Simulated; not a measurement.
Molecular dynamics, with input and output: BSiH3OF2 (part 1 of 2)

- system: BSiH3OF2
- method: RKS BLYP/6-31G*

The geometry comes from this level: PBE0-D4/def2-TZVP. Figures and captions count atoms from 1; the log counts them from 0 in places.

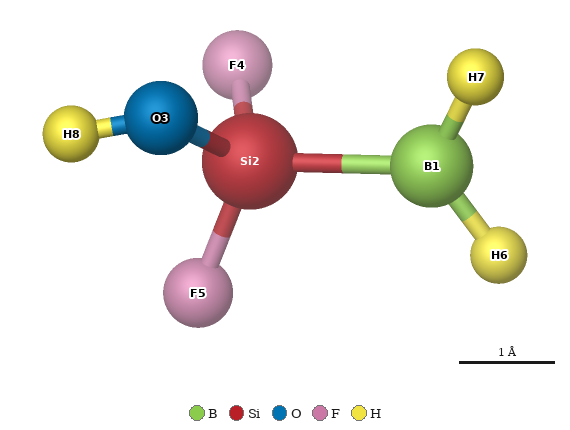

**Figure 1.** The structure as given in the input (ball-and-stick view, seen at a tilt; atoms are numbered from 1 in the order of the input). Bond lengths as drawn: B–H 1.19 Å, B–Si 2.00 Å, F–Si 1.59 Å, H–O 0.96 Å and O–Si 1.62 Å.

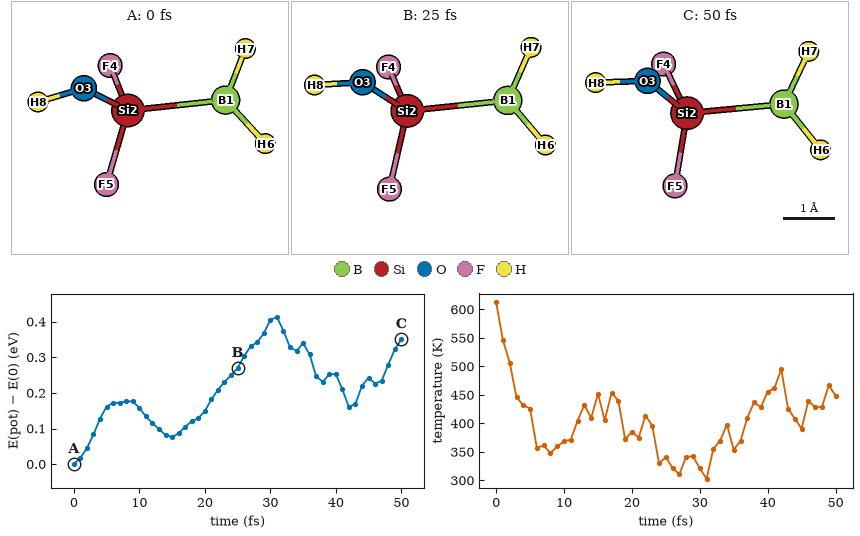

**Figure 2.** Frames of the molecular dynamics (ball-and-stick, seen at a tilt) above the curves, on which the letters mark them. The trajectory kept here has 51 frames over 50 fs. The temperature starts at 612 K, ranges from 303 to 612 K and averages 394 K over the second half. The potential energy ends 0.350 eV above its first value. After an unweighted best fit of the last frame on the first, the root-mean-square displacement is 0.24 Å.

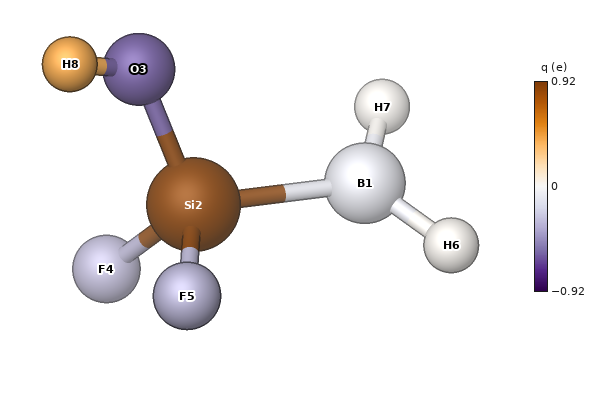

**Figure 3.** Mulliken charges, as the colour of each atom (ball-and-stick view, seen at a tilt; atoms are numbered from 1 in the order of the input). By element: B −0.09, Si +0.88, O −0.60, F −0.34 to −0.30 and H +0.02 to +0.41 e.

The input that produced these results follows, with the program's output.

**Input file**
```yaml
crystal:
  periodic: [false, false, false]
  atoms:
    - {symbol: B, position_ang: [-1.111695, 0.983161, 0.171184]}
    - {symbol: Si, position_ang: [0.364240, -0.267778, -0.342404]}
    - {symbol: O, position_ang: [0.818965, -1.127456, 0.956973]}
    - {symbol: F, position_ang: [-0.149938, -1.221509, -1.509869]}
    - {symbol: F, position_ang: [1.650102, 0.448291, -0.952427]}
    - {symbol: H, position_ang: [-1.089102, 2.142327, -0.109281]}
    - {symbol: H, position_ang: [-2.056079, 0.563651, 0.767788]}
    - {symbol: H, position_ang: [1.665708, -1.577785, 0.962139]}
basis:
  gaussian: {orbitals: "6-31G*"}
hamiltonian: {xc: {name: BLYP}}
md: {timestep: 1 fs, n_steps: 50, ensemble: nvt_langevin, temperature: 700, initial_velocities: maxwell_boltzmann, friction: 0.01, seed: 40}
```

Launched with:
```bash
dft run in.yaml --threads 2 --pin off --events-out ev --progress --plain --max-ram 4352MiB
```

**The program's output**
```
Functional definition: BLYP
  name "BLYP"
  cite "Becke, Phys. Rev. A 38, 3098 (1988) doi:10.1103/PhysRevA.38.3098"
  cite "Lee, Yang & Parr, Phys. Rev. B 37, 785 (1988) doi:10.1103/PhysRevB.37.785"
  parameter beta = 0.0042
  parameter a = 0.04918
  parameter b = 0.132
  parameter c = 0.2533
  parameter d = 0.349
  exchange = b88_x(beta = beta)
  correlation = lyp_c(a = a, b = b, c = c, d = d)
870 factors; their error is unknown
mean field evaluation 1: about -16076.9314 eV, gradient 7.0e1 eV
mean field evaluation 2: about -16030.3561 eV, gradient 1.6e2 eV
mean field evaluation 4: about -16084.8000 eV, gradient 1.1e1 eV
mean field evaluation 8: about -16084.9947 eV, gradient 2.6e-1 eV
mean field evaluation 16: about -16084.9228 eV, gradient 1.4e-4 eV
mean field -16084.92280022 eV, -591.1100101558 hartree, gradient 5.1e-5 eV, S^2 0.000000; 0 other end points of the search recorded, 0 dependent functions left out
the calculation of the forces begins
reference -16084.92311363 eV, -591.1100216733 hartree; 24, 24 occupied and 61, 61 virtual orbitals, 870 factors
md step     0: t =     0.00 fs  T =   612.5 K  F+E_penalty+E_count = -16084.92280022 eV  E_kin = 0.633374 eV  (27 SCF iters)
these checks for a lower state are left out or cut short: starts, cluster_reference, orbital_swaps, neighbouring_geometries, increment
870 factors; their error is unknown
mean field -16084.90492307 eV, -591.1093531828 hartree, gradient 1.5e-5 eV, S^2 0.000000; 0 other end points of the search recorded, 0 dependent functions left out
the calculation of the forces begins
reference -16084.90523589 eV, -591.1093646788 hartree; 24, 24 occupied and 61, 61 virtual orbitals, 870 factors
md step     1: t =     1.00 fs  T =   546.2 K  F+E_penalty+E_count = -16084.90492307 eV  E_kin = 0.564855 eV  (30 SCF iters)
[... from here on the SCF iterations and repeated set-up lines of each step are left out, up to the last step ...]
md step     2: t =     2.00 fs  T =   506.8 K  F+E_penalty+E_count = -16084.87776590 eV  E_kin = 0.524022 eV  (29 SCF iters)
md step     3: t =     3.00 fs  T =   445.9 K  F+E_penalty+E_count = -16084.83948954 eV  E_kin = 0.461070 eV  (30 SCF iters)
md step     4: t =     4.00 fs  T =   432.1 K  F+E_penalty+E_count = -16084.79473033 eV  E_kin = 0.446877 eV  (30 SCF iters)
md step     5: t =     5.00 fs  T =   426.2 K  F+E_penalty+E_count = -16084.76091568 eV  E_kin = 0.440732 eV  (30 SCF iters)
md step     6: t =     6.00 fs  T =   356.9 K  F+E_penalty+E_count = -16084.75105956 eV  E_kin = 0.369094 eV  (30 SCF iters)
md step     7: t =     7.00 fs  T =   361.6 K  F+E_penalty+E_count = -16084.75037054 eV  E_kin = 0.373937 eV  (29 SCF iters)
md step     8: t =     8.00 fs  T =   347.9 K  F+E_penalty+E_count = -16084.74624304 eV  E_kin = 0.359780 eV  (30 SCF iters)
md step     9: t =     9.00 fs  T =   359.7 K  F+E_penalty+E_count = -16084.74658287 eV  E_kin = 0.371907 eV  (29 SCF iters)
md step    10: t =    10.00 fs  T =   368.5 K  F+E_penalty+E_count = -16084.76469458 eV  E_kin = 0.381081 eV  (29 SCF iters)
md step    11: t =    11.00 fs  T =   371.8 K  F+E_penalty+E_count = -16084.78895543 eV  E_kin = 0.384450 eV  (30 SCF iters)
md step    12: t =    12.00 fs  T =   405.1 K  F+E_penalty+E_count = -16084.80745168 eV  E_kin = 0.418891 eV  (29 SCF iters)
md step    13: t =    13.00 fs  T =   432.6 K  F+E_penalty+E_count = -16084.82449024 eV  E_kin = 0.447312 eV  (30 SCF iters)
md step    14: t =    14.00 fs  T =   409.5 K  F+E_penalty+E_count = -16084.84094721 eV  E_kin = 0.423472 eV  (30 SCF iters)
md step    15: t =    15.00 fs  T =   452.2 K  F+E_penalty+E_count = -16084.84696995 eV  E_kin = 0.467651 eV  (30 SCF iters)
md step    16: t =    16.00 fs  T =   405.5 K  F+E_penalty+E_count = -16084.83628941 eV  E_kin = 0.419343 eV  (30 SCF iters)
md step    17: t =    17.00 fs  T =   453.8 K  F+E_penalty+E_count = -16084.81772860 eV  E_kin = 0.469297 eV  (29 SCF iters)
md step    18: t =    18.00 fs  T =   440.3 K  F+E_penalty+E_count = -16084.80242908 eV  E_kin = 0.455277 eV  (28 SCF iters)
md step    19: t =    19.00 fs  T =   372.6 K  F+E_penalty+E_count = -16084.79380602 eV  E_kin = 0.385321 eV  (30 SCF iters)
md step    20: t =    20.00 fs  T =   385.2 K  F+E_penalty+E_count = -16084.77385197 eV  E_kin = 0.398295 eV  (30 SCF iters)
md step    21: t =    21.00 fs  T =   375.1 K  F+E_penalty+E_count = -16084.74086779 eV  E_kin = 0.387909 eV  (30 SCF iters)
md step    22: t =    22.00 fs  T =   413.9 K  F+E_penalty+E_count = -16084.71423709 eV  E_kin = 0.428017 eV  (30 SCF iters)
md step    23: t =    23.00 fs  T =   396.1 K  F+E_penalty+E_count = -16084.69178219 eV  E_kin = 0.409634 eV  (30 SCF iters)
md step    24: t =    24.00 fs  T =   329.9 K  F+E_penalty+E_count = -16084.67329511 eV  E_kin = 0.341105 eV  (30 SCF iters)
md step    25: t =    25.00 fs  T =   341.3 K  F+E_penalty+E_count = -16084.65337834 eV  E_kin = 0.352900 eV  (30 SCF iters)
md step    26: t =    26.00 fs  T =   321.3 K  F+E_penalty+E_count = -16084.61938993 eV  E_kin = 0.332242 eV  (30 SCF iters)
md step    27: t =    27.00 fs  T =   311.0 K  F+E_penalty+E_count = -16084.59183996 eV  E_kin = 0.321630 eV  (30 SCF iters)
md step    28: t =    28.00 fs  T =   341.8 K  F+E_penalty+E_count = -16084.58023497 eV  E_kin = 0.353476 eV  (30 SCF iters)
md step    29: t =    29.00 fs  T =   342.3 K  F+E_penalty+E_count = -16084.55583881 eV  E_kin = 0.353918 eV  (30 SCF iters)
md step    30: t =    30.00 fs  T =   321.4 K  F+E_penalty+E_count = -16084.51779925 eV  E_kin = 0.332306 eV  (30 SCF iters)
md step    31: t =    31.00 fs  T =   302.7 K  F+E_penalty+E_count = -16084.50976641 eV  E_kin = 0.313066 eV  (30 SCF iters)
md step    32: t =    32.00 fs  T =   355.2 K  F+E_penalty+E_count = -16084.54831344 eV  E_kin = 0.367322 eV  (30 SCF iters)
md step    33: t =    33.00 fs  T =   369.9 K  F+E_penalty+E_count = -16084.59458499 eV  E_kin = 0.382523 eV  (30 SCF iters)
md step    34: t =    34.00 fs  T =   398.1 K  F+E_penalty+E_count = -16084.60482024 eV  E_kin = 0.411665 eV  (30 SCF iters)
md step    35: t =    35.00 fs  T =   354.0 K  F+E_penalty+E_count = -16084.58324561 eV  E_kin = 0.366094 eV  (29 SCF iters)
md step    36: t =    36.00 fs  T =   369.2 K  F+E_penalty+E_count = -16084.61479455 eV  E_kin = 0.381757 eV  (30 SCF iters)
md step    37: t =    37.00 fs  T =   410.2 K  F+E_penalty+E_count = -16084.67634827 eV  E_kin = 0.424135 eV  (29 SCF iters)
md step    38: t =    38.00 fs  T =   437.0 K  F+E_penalty+E_count = -16084.69138790 eV  E_kin = 0.451880 eV  (30 SCF iters)
md step    39: t =    39.00 fs  T =   428.4 K  F+E_penalty+E_count = -16084.67063666 eV  E_kin = 0.442992 eV  (30 SCF iters)
md step    40: t =    40.00 fs  T =   455.8 K  F+E_penalty+E_count = -16084.66988986 eV  E_kin = 0.471321 eV  (29 SCF iters)
md step    41: t =    41.00 fs  T =   461.7 K  F+E_penalty+E_count = -16084.71290768 eV  E_kin = 0.477452 eV  (30 SCF iters)
md step    42: t =    42.00 fs  T =   495.5 K  F+E_penalty+E_count = -16084.76277076 eV  E_kin = 0.512363 eV  (30 SCF iters)
md step    43: t =    43.00 fs  T =   425.9 K  F+E_penalty+E_count = -16084.75351422 eV  E_kin = 0.440427 eV  (30 SCF iters)
md step    44: t =    44.00 fs  T =   408.4 K  F+E_penalty+E_count = -16084.70239451 eV  E_kin = 0.422291 eV  (30 SCF iters)
md step    45: t =    45.00 fs  T =   390.8 K  F+E_penalty+E_count = -16084.67990402 eV  E_kin = 0.404128 eV  (30 SCF iters)
md step    46: t =    46.00 fs  T =   439.8 K  F+E_penalty+E_count = -16084.69691994 eV  E_kin = 0.454742 eV  (30 SCF iters)
md step    47: t =    47.00 fs  T =   428.2 K  F+E_penalty+E_count = -16084.68835327 eV  E_kin = 0.442822 eV  (30 SCF iters)
md step    48: t =    48.00 fs  T =   429.1 K  F+E_penalty+E_count = -16084.64360285 eV  E_kin = 0.443765 eV  (30 SCF iters)
md step    49: t =    49.00 fs  T =   466.7 K  F+E_penalty+E_count = -16084.60069598 eV  E_kin = 0.482572 eV  (29 SCF iters)
these checks for a lower state are left out or cut short: starts, cluster_reference, orbital_swaps, neighbouring_geometries, increment
870 factors; their error is unknown
mean field -16084.57240427 eV, -591.0971333420 hartree, gradient 1.4e-5 eV, S^2 0.000000; 0 other end points of the search recorded, 0 dependent functions left out
the calculation of the forces begins
reference -16084.57271683 eV, -591.0971448285 hartree; 24, 24 occupied and 61, 61 virtual orbitals, 870 factors
870 factors; their error is unknown
mean field evaluation 416: about -16084.6419 eV, gradient 7.6e-1 eV
mean field -16084.57240427 eV, -591.0971333420 hartree, gradient 1.4e-5 eV, S^2 0.000000; 1 other end points of the search recorded, 0 dependent functions left out
the calculation of the forces begins
reference -16084.57271683 eV, -591.0971448285 hartree; 24, 24 occupied and 61, 61 virtual orbitals, 870 factors
md step    50: t =    50.00 fs  T =   449.0 K  F+E_penalty+E_count = -16084.57240427 eV  E_kin = 0.464338 eV  (27 SCF iters)
Total energy: -16084.57271683 eV, -591.0971448285 hartree
Atom 0 at    -1.061926     0.751282     0.458554 Å, force     0.173008     0.033015    -0.721325 eV/Å
Atom 1 at     0.409831    -0.312037    -0.373679 Å, force    -2.605525    -0.698671    -1.124020 eV/Å
Atom 2 at     0.868906    -1.339347     0.773782 Å, force     3.090190    -2.016735     1.088958 eV/Å
Atom 3 at    -0.103902    -1.335074    -1.565802 Å, force     0.081780     0.605362     0.095726 eV/Å
Atom 4 at     1.368108     0.676322    -1.148229 Å, force     1.534477     0.733001    -0.489438 eV/Å
Atom 5 at    -1.020673     1.914397     0.614867 Å, force     0.209992     0.606112     0.320137 eV/Å
Atom 6 at    -2.097806     0.245758     0.619078 Å, force    -0.782710    -0.478388     0.374461 eV/Å
Atom 7 at     1.671901    -1.964604     0.574551 Å, force    -1.701212     1.216304     0.455502 eV/Å
Dipole moment:     0.202319    -0.051428     0.253302 e Å
```

**Trajectory as extended XYZ (Å, eV, eV/Å), 25 of the 51 frames kept, from step=0 to step=50**
```
8
Properties=species:S:1:pos:R:3:forces:R:3 step=0 time_fs=0.0 energy=-16084.92280 temperature=612.5
B    -1.1117    0.9832    0.1712    0.0296  -0.0093   0.0752
Si    0.3642   -0.2678   -0.3424   -0.6917   0.6441   0.2354
O     0.8190   -1.1275    0.9570   -0.5301  -0.2200   1.0769
F    -0.1499   -1.2215   -1.5099   -0.4439  -0.7595  -0.9256
F     1.6501    0.4483   -0.9524    0.9891   0.6114  -0.4609
H    -1.0891    2.1423   -0.1093   -0.0272   0.1603  -0.0392
H    -2.0561    0.5637    0.7678   -0.1323  -0.0243   0.0614
H     1.6657   -1.5778    0.9621    0.8064  -0.4026  -0.0233
8
Properties=species:S:1:pos:R:3:forces:R:3 step=2 time_fs=2.0 energy=-16084.87777 temperature=506.8
B    -1.1216    0.9725    0.1842   -0.3166  -0.7580   0.2859
Si    0.3770   -0.2571   -0.3279   -1.8352  -0.2707  -0.5222
O     0.8222   -1.1317    0.9521   -0.2539  -0.4294   1.3405
F    -0.1475   -1.2209   -1.5275   -0.1412  -0.1267  -0.1115
F     1.6296    0.4505   -0.9611    1.6849   1.0252  -0.7218
H    -1.0757    2.1162   -0.0855   -0.1262   0.5908  -0.0412
H    -2.1008    0.4978    0.7349    0.3373   0.3065  -0.1874
H     1.6632   -1.5978    0.9774    0.6509  -0.3377  -0.0422
8
Properties=species:S:1:pos:R:3:forces:R:3 step=4 time_fs=4.0 energy=-16084.79473 temperature=432.1
B    -1.1339    0.9644    0.1986   -0.5878  -1.2295   0.3377
Si    0.3856   -0.2471   -0.3173   -2.6046  -1.0301  -0.8880
O     0.8269   -1.1371    0.9502    0.8207  -1.0325   1.4888
F    -0.1427   -1.2220   -1.5432    0.0513   0.3159   0.4667
F     1.6106    0.4570   -0.9715    2.1966   1.3556  -0.9366
H    -1.0732    2.1037   -0.0613   -0.1924   0.7553   0.0001
H    -2.1431    0.4431    0.7048    0.7264   0.5899  -0.3272
H     1.6816   -1.6291    0.9896   -0.4102   0.2755  -0.1414
8
Properties=species:S:1:pos:R:3:forces:R:3 step=6 time_fs=6.0 energy=-16084.75106 temperature=356.9
B    -1.1499    0.9538    0.2145   -0.4029  -0.7944   0.0212
Si    0.3917   -0.2382   -0.3088   -3.0234  -1.5921  -1.0119
O     0.8323   -1.1467    0.9503    0.8262  -0.9360   1.3782
F    -0.1345   -1.2223   -1.5568    0.1597   0.6076   0.8635
F     1.5955    0.4670   -0.9828    2.4561   1.5453  -1.0279
H    -1.0793    2.1155   -0.0384   -0.2558   0.2403   0.1652
H    -2.1649    0.4056    0.6675    0.6724   0.6269  -0.2239
H     1.6799   -1.6521    0.9891   -0.4324   0.3025  -0.1642
8
Properties=species:S:1:pos:R:3:forces:R:3 step=8 time_fs=8.0 energy=-16084.74624 temperature=347.9
B    -1.1639    0.9428    0.2287    0.2279   0.2842  -0.5314
Si    0.3928   -0.2324   -0.3021   -2.8924  -1.8843  -1.0921
O     0.8344   -1.1594    0.9540   -0.2823  -0.0656   1.0415
F    -0.1264   -1.2228   -1.5674    0.2119   0.7911   1.1289
F     1.5862    0.4805   -0.9958    2.2878   1.4700  -0.8809
H    -1.0926    2.1437   -0.0148   -0.2633  -0.5549   0.3471
H    -2.1664    0.3993    0.6147    0.0851   0.3047   0.1041
H     1.6512   -1.6658    0.9883    0.6253  -0.3451  -0.1172
```

Timing: the run behind this (8 atoms in its input) took 58 s of wall time on 2 threads of Arm Neoverse V2. The host was shared, and the program was a development build.
